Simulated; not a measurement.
# SnO: a changed input and its effect

System: SnO (slab, 8 atoms in the cell).
Method of run 1: DFT PBE+D3(BJ), scalar-relativistic, plane waves, PAW, PAW set soft_1, no spin polarisation.

The structure derives from an entry of the Crystallography Open Database. Text and figures count atoms from 1; the logs count them from 0 in places.

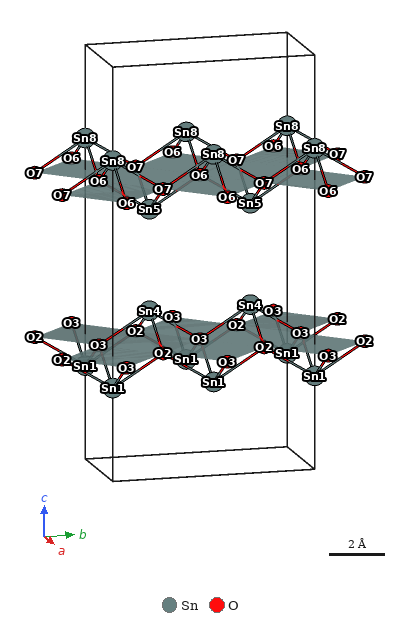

**Figure 1.** The input geometry (polyhedral view of the 1 × 2 repeat of the cell, with the vacuum cut short, seen slightly off an axis; polyhedra are completed across the faces of the cell; atoms are numbered from 1 in the order of the input).

Input, run 1:
```yaml
crystal:
  lattice:
    - [3.8201527214, 0.0002954452, 0.0]
    - [-0.0003145297, 3.8201527199, 0.0]
    - [0.0, 0.0, 22.2260753]
  atoms:
    - { symbol: Sn, position: [0.9999452876, 0.9999452876, 0.2024648949] }
    - { symbol: O, position: [0.9999461045, 0.4999461045, 0.2556240249] }
    - { symbol: O, position: [0.4999461045, 0.9999461045, 0.2556240249] }
    - { symbol: Sn, position: [0.4999452876, 0.4999452876, 0.3087831548] }
    - { symbol: Sn, position: [0.4999452876, 0.4999452876, 0.4797535105] }
    - { symbol: O, position: [0.4999444708, 0.9999444708, 0.5329126405] }
    - { symbol: O, position: [0.9999444708, 0.4999444708, 0.5329126405] }
    - { symbol: Sn, position: [0.9999452876, 0.9999452876, 0.5860717704] }
basis:
  ecutwfc: 420
kpoints:
  mp_grid: { grid: [7, 7, 1] }
hamiltonian:
  xc: pbe
  pseudopotentials: { kind: paw, paw: { folder: soft_1 } }
  dispersion: d3bj
scf:
  occupations: { method: gaussian, width: 0.05 }
output:
  forces: true
  eigenvalues: true
efield:
  axis: 3
  dipole_correction: true
  ramp_width: 0.04
```

Launched with:
```bash
dft run input.yaml --threads 1 --pin off --max-ram 3072MiB --backend cpu --events-out ev --progress --plain --runs-dir out
```

Hardware: 1 thread of Intel Xeon (Granite Rapids), 32 GiB of memory available, shared host.

Output, shortened to warnings, some set-up lines, iterations and results (run 1):
```
Warning: the atoms were moved onto the symmetric positions of the space group found under crystal.symmetry.tolerance 1.0e-5 (fractional; no operation is sought that the atoms, as they stand in a round, miss by more than twice it, and no atom is moved by as much as it), and the run uses the moved positions. Before a round's move an operation carried an atom to 8.83e-6 Å from where it should land, …
Basis set: ecut = 420 eV, 6355 PW (Γ), exchange–correlation on 54×54×300 points (8 copies of the dense FFT grid, shifted against one another)
Symmetry: 8 space group operations
k-points: 10 of 49
Initial density: superposition of atomic densities (neutral atoms: chi_scale 0, normalization atom)
[...]
SCF iter   1: F=—  HF=-26376.152149 eV  |F-HF|=—  |Δ(HF+E_count)|=         —  Δρ=9.27e-2  dr2=3.31e1  ethr=3.10e-3  p=0.000 e·Å  D=1.77e-7 V/Å  ΔV_dip=-0.00 eV  …
SCF iter   2: F=—  HF=-26369.975042 eV  |F-HF|=—  |Δ(HF+E_count)|=    6.18e0  Δρ=6.50e-2  dr2=1.01e1  ethr=3.10e-3  p=0.000 e·Å  D=1.56e-5 V/Å  ΔV_dip=-0.00 eV  …
SCF iter   3: F=—  HF=-26368.075066 eV  |F-HF|=—  |Δ(HF+E_count)|=    1.90e0  Δρ=1.42e-2  dr2=6.24e-1  ethr=3.10e-3  p=-0.000 e·Å  D=-6.40e-6 V/Å  ΔV_dip=0.00 eV  …
SCF iter   4: F=—  HF=-26368.018742 eV  |F-HF|=—  |Δ(HF+E_count)|=   5.63e-2  Δρ=5.76e-3  dr2=1.94e-1  ethr=7.80e-4  p=0.000 e·Å  D=2.49e-6 V/Å  ΔV_dip=-0.00 eV  …
SCF iter   5: F=—  HF=-26367.985551 eV  |F-HF|=—  |Δ(HF+E_count)|=   3.32e-2  Δρ=2.09e-3  dr2=2.37e-2  ethr=2.42e-4  p=-0.000 e·Å  D=-3.55e-6 V/Å  ΔV_dip=0.00 eV  …
SCF iter   6: F=—  HF=-26367.981168 eV  |F-HF|=—  |Δ(HF+E_count)|=   4.38e-3  Δρ=4.63e-4  dr2=1.41e-3  ethr=2.97e-5  p=0.000 e·Å  D=1.01e-5 V/Å  ΔV_dip=-0.00 eV  …
SCF iter   7: F=—  HF=-26367.981330 eV  |F-HF|=—  |Δ(HF+E_count)|=   1.61e-4  Δρ=3.93e-4  dr2=7.87e-4  ethr=1.76e-6  p=-0.000 e·Å  D=-2.12e-5 V/Å  ΔV_dip=0.00 eV  …
SCF iter   8: F=—  HF=-26367.981156 eV  |F-HF|=—  |Δ(HF+E_count)|=   1.74e-4  Δρ=4.60e-5  dr2=9.32e-6  ethr=9.84e-7  p=0.000 e·Å  D=4.49e-5 V/Å  ΔV_dip=-0.00 eV  …
SCF iter   9: F=—  HF=-26367.980950 eV  |F-HF|=—  |Δ(HF+E_count)|=   2.06e-4  Δρ=3.92e-5  dr2=5.95e-6  ethr=1.16e-8  p=-0.000 e·Å  D=-8.20e-5 V/Å  ΔV_dip=0.00 eV  …
SCF iter  10: F=—  HF=-26367.980949 eV  |F-HF|=—  |Δ(HF+E_count)|=   9.61e-7  Δρ=9.79e-6  dr2=3.60e-7  ethr=7.44e-9  p=-0.000 e·Å  D=-7.83e-6 V/Å  ΔV_dip=0.00 eV  …
SCF iter  11: F=-26367.980949 eV  HF=-26367.980949 eV  |F-HF|=1.71e-9  |Δ(HF+E_count)|=   8.59e-9  Δρ=2.01e-6  dr2=1.34e-8  ethr=1.25e-10  p=-0.000 e·Å  D=-5.91e-6 V/Å  …
SCF 1 converged in 11 iterations: F = -26367.980949 eV  dr2 = 1.34e-8
SCF converged after 11 iterations
Free energy (F): -26367.980949 eV
Harris-Foulkes:  -26367.980949 eV  (|F-HF|=1.71e-9)
Internal energy: -26367.980949 eV  (E = F + TS)
E sigma→0 (E₀):  -26367.980949 eV
Fermi energy:    2.218455 eV
Dipole field:    D = 0.000027 V/Å  (p = 0.000049 e·Å, saw-weighted, corrected)
Work function:   Φ+ = 3.9723 eV   Φ− = 3.9728 eV
Levels:          The Fermi level and band energies are counted from a zero that moves with the ramp; work functions are not
--- Per-component energies (eV) ---
  E_band       = -988.727687
  E_kinetic    = 1342.771295
  E_local      = -43548.342871  (includes V_loc(G=0)·N_el)
  E_nonlocal   = 790.189618
  E_hartree    = 21286.821019
  E_xc         = -788.618591
  E_vxc        = -684.098444  (∫ρ·V_xc dr)
  E_paw        = -18125.975312  (= ΣΔE_a)
  E_vpaw       = -1462.899228  (= ΣTr[D̂ρ^β])
  E_aug_tail   = 0.004188  (compensation charges beyond the density's cutoff)
  E_efield     = 0.000000  (sawtooth field / dipole correction)
  E_vefield    = 0.000000  (∫n·V_field dr)
  E_ewald      = 12676.441959
  E_disp       = -1.272253  (pairwise vdW)
  E_smearing   = -0.000000  (= −TS)
  E_closure    = -0.000000  (closes the sum)
  Σ components = -26367.980949   (vs F -26367.980949, Δ=0.00e0)
--- Forces (eV/Å), atoms counted from 1 ---
  atom   1  Sn     0.00000000     0.00000000     0.01411873
  atom   2  O     -0.00000000     0.00000000    -0.01864439
  atom   3  O     -0.00000000     0.00000000    -0.01864439
  atom   4  Sn     0.00000000     0.00000000    -0.34524934
  atom   5  Sn    -0.00000000    -0.00000000     0.34532236
  atom   6  O     -0.00000000     0.00000000     0.01858289
  atom   7  O      0.00000000     0.00000000     0.01858289
  atom   8  Sn     0.00000000    -0.00000000    -0.01408298
  max |Σ_I F_I| component: 1.42e-5 eV/Å
```

For run 2 the input was changed thus:
```diff
-    - { symbol: Sn, position: [0.4999452876, 0.4999452876, 0.4797535105] }
-    - { symbol: O, position: [0.4999444708, 0.9999444708, 0.5329126405] }
-    - { symbol: O, position: [0.9999444708, 0.4999444708, 0.5329126405] }
-    - { symbol: Sn, position: [0.9999452876, 0.9999452876, 0.5860717704] }
+    - { symbol: Sn, position: [0.4999452876, 0.7499452876, 0.4797535105] }
+    - { symbol: O, position: [0.4999444708, 1.2499444708, 0.5329126405] }
+    - { symbol: O, position: [0.9999444708, 0.7499444708, 0.5329126405] }
+    - { symbol: Sn, position: [0.9999452876, 1.2499452876, 0.5860717704] }
```

Predict how the results change.

With the same functional and potentials, run 2 lies 11.0 meV per atom lower. The gap on the mesh goes from 2.00 to 2.08 eV. The largest force goes from 0.345 to 0.177 eV/Å. The number of SCF iterations is the same. The irreducible k-points go from 10 to 16. On the same kind of shared host run 2 took about 1.6 times as long.

Output, shortened to warnings, some set-up lines, iterations and results (run 2):
```
Warning: the atoms were moved onto the symmetric positions of the space group found under crystal.symmetry.tolerance 1.0e-5 (fractional; no operation is sought that the atoms, as they stand in a round, miss by more than twice it, and no atom is moved by as much as it), and the run uses the moved positions. Before a round's move an operation carried an atom to 6.24e-6 Å from where it should land, …
Basis set: ecut = 420 eV, 6355 PW (Γ), exchange–correlation on 54×54×300 points (8 copies of the dense FFT grid, shifted against one another)
Symmetry: 2 space group operations
k-points: 16 of 49 (time reversal used)
Initial density: superposition of atomic densities (neutral atoms: chi_scale 0, normalization atom)
[...]
SCF iter   1: F=—  HF=-26376.193934 eV  |F-HF|=—  |Δ(HF+E_count)|=         —  Δρ=9.26e-2  dr2=3.30e1  ethr=3.10e-3  p=0.000 e·Å  D=1.77e-7 V/Å  ΔV_dip=-0.00 eV  …
SCF iter   2: F=—  HF=-26370.063785 eV  |F-HF|=—  |Δ(HF+E_count)|=    6.13e0  Δρ=6.50e-2  dr2=1.01e1  ethr=3.10e-3  p=-0.000 e·Å  D=-4.82e-5 V/Å  ΔV_dip=0.00 eV  …
SCF iter   3: F=—  HF=-26368.159061 eV  |F-HF|=—  |Δ(HF+E_count)|=    1.90e0  Δρ=1.42e-2  dr2=6.16e-1  ethr=3.10e-3  p=-0.000 e·Å  D=-2.00e-6 V/Å  ΔV_dip=0.00 eV  …
SCF iter   4: F=—  HF=-26368.105272 eV  |F-HF|=—  |Δ(HF+E_count)|=   5.38e-2  Δρ=5.69e-3  dr2=1.85e-1  ethr=7.70e-4  p=-0.000 e·Å  D=-2.20e-6 V/Å  ΔV_dip=0.00 eV  …
SCF iter   5: F=—  HF=-26368.073288 eV  |F-HF|=—  |Δ(HF+E_count)|=   3.20e-2  Δρ=2.02e-3  dr2=2.19e-2  ethr=2.31e-4  p=-0.000 e·Å  D=-1.85e-6 V/Å  ΔV_dip=0.00 eV  …
SCF iter   6: F=—  HF=-26368.069321 eV  |F-HF|=—  |Δ(HF+E_count)|=   3.97e-3  Δρ=4.33e-4  dr2=1.54e-3  ethr=2.74e-5  p=0.000 e·Å  D=6.95e-6 V/Å  ΔV_dip=-0.00 eV  …
SCF iter   7: F=—  HF=-26368.069417 eV  |F-HF|=—  |Δ(HF+E_count)|=   9.58e-5  Δρ=3.81e-4  dr2=7.19e-4  ethr=1.93e-6  p=-0.000 e·Å  D=-1.27e-5 V/Å  ΔV_dip=0.00 eV  …
SCF iter   8: F=—  HF=-26368.069275 eV  |F-HF|=—  |Δ(HF+E_count)|=   1.42e-4  Δρ=1.50e-4  dr2=6.88e-5  ethr=8.99e-7  p=0.000 e·Å  D=1.97e-5 V/Å  ΔV_dip=-0.00 eV  …
SCF iter   9: F=—  HF=-26368.069054 eV  |F-HF|=—  |Δ(HF+E_count)|=   2.22e-4  Δρ=5.89e-5  dr2=1.60e-5  ethr=8.60e-8  p=0.000 e·Å  D=1.20e-7 V/Å  ΔV_dip=-0.00 eV  …
SCF iter  10: F=—  HF=-26368.069052 eV  |F-HF|=—  |Δ(HF+E_count)|=   1.88e-6  Δρ=1.64e-5  dr2=1.19e-6  ethr=2.00e-8  p=-0.000 e·Å  D=-4.85e-7 V/Å  ΔV_dip=0.00 eV  …
SCF iter  11: F=-26368.069052 eV  HF=-26368.069052 eV  |F-HF|=7.60e-10  |Δ(HF+E_count)|=   6.50e-8  Δρ=1.71e-6  dr2=9.42e-9  ethr=1.25e-10  p=0.000 e·Å  D=1.59e-6 V/Å  …
SCF 1 converged in 11 iterations: F = -26368.069052 eV  dr2 = 9.42e-9
SCF converged after 11 iterations
Free energy (F): -26368.069052 eV
Harris-Foulkes:  -26368.069052 eV  (|F-HF|=7.60e-10)
Internal energy: -26368.069052 eV  (E = F + TS)
E sigma→0 (E₀):  -26368.069052 eV
Fermi energy:    2.220310 eV
Dipole field:    D = -0.000007 V/Å  (p = -0.000013 e·Å, saw-weighted, corrected)
Work function:   Φ+ = 3.9536 eV   Φ− = 3.9534 eV
Levels:          The Fermi level and band energies are counted from a zero that moves with the ramp; work functions are not
--- Per-component energies (eV) ---
  E_band       = -989.805714
  E_kinetic    = 1342.333972
  E_local      = -43540.985296  (includes V_loc(G=0)·N_el)
  E_nonlocal   = 790.101519
  E_hartree    = 21282.807399
  E_xc         = -788.390942
  E_vxc        = -683.811679  (∫ρ·V_xc dr)
  E_paw        = -18126.089807  (= ΣΔE_a)
  E_vpaw       = -1463.070444  (= ΣTr[D̂ρ^β])
  E_aug_tail   = 0.004190  (compensation charges beyond the density's cutoff)
  E_efield     = 0.000000  (sawtooth field / dipole correction)
  E_vefield    = 0.000000  (∫n·V_field dr)
  E_ewald      = 12673.423354
  E_disp       = -1.273440  (pairwise vdW)
  E_smearing   = -0.000000  (= −TS)
  E_closure    = -0.000000  (closes the sum)
  Σ components = -26368.069052   (vs F -26368.069052, Δ=0.00e0)
--- Forces (eV/Å), atoms counted from 1 ---
  atom   1  Sn     0.00000100    -0.01250740     0.01835680
  atom   2  O     -0.00000197     0.02468661    -0.00100659
  atom   3  O      0.00000486    -0.06085071    -0.00412340
  atom   4  Sn     0.00000683    -0.08551795    -0.15488638
  atom   5  Sn    -0.00000683     0.08551716     0.15486252
  atom   6  O     -0.00000486     0.06085147     0.00413885
  atom   7  O      0.00000197    -0.02468674     0.00102195
  atom   8  Sn    -0.00000100     0.01250752    -0.01836236
  max |Σ_I F_I| component: 1.39e-6 eV/Å
```

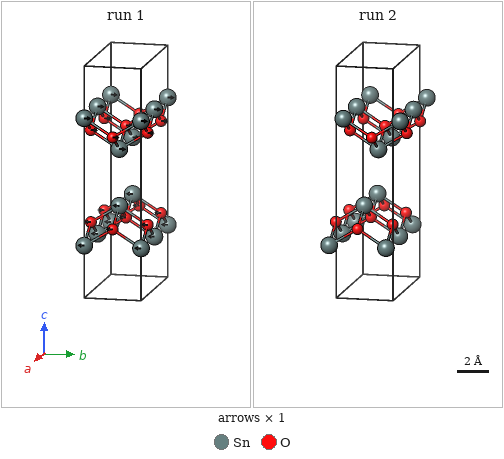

**Figure 2.** The two input geometries at one scale (ball-and-stick view of the 2 × 1 repeat of the cell, with the vacuum cut short, seen slightly off an axis). The black arrows on the first give the shifts of the atoms relative to the cell, at true length. The largest moves, 0.48 Å, are those of Sn and O atoms. Largest moves by element: O 0.48 Å, Sn 0.48 Å. The lattice vectors keep their values.

The two runs side by side:

```csv
quantity,run 1,run 2
outcome,converged,converged
free energy per atom (eV),−3295.9976,−3296.0086
gap on the mesh (eV),2.00,2.08
work function (eV),3.97,3.95
largest force (eV/Å),0.345,0.177
SCF iterations,11,11
irreducible k-points,10,16
plane waves at Γ,6355,6355
wall time (shared host),8.8 s,14 s
```

For both runs: Warnings: the structure was made exactly symmetric.
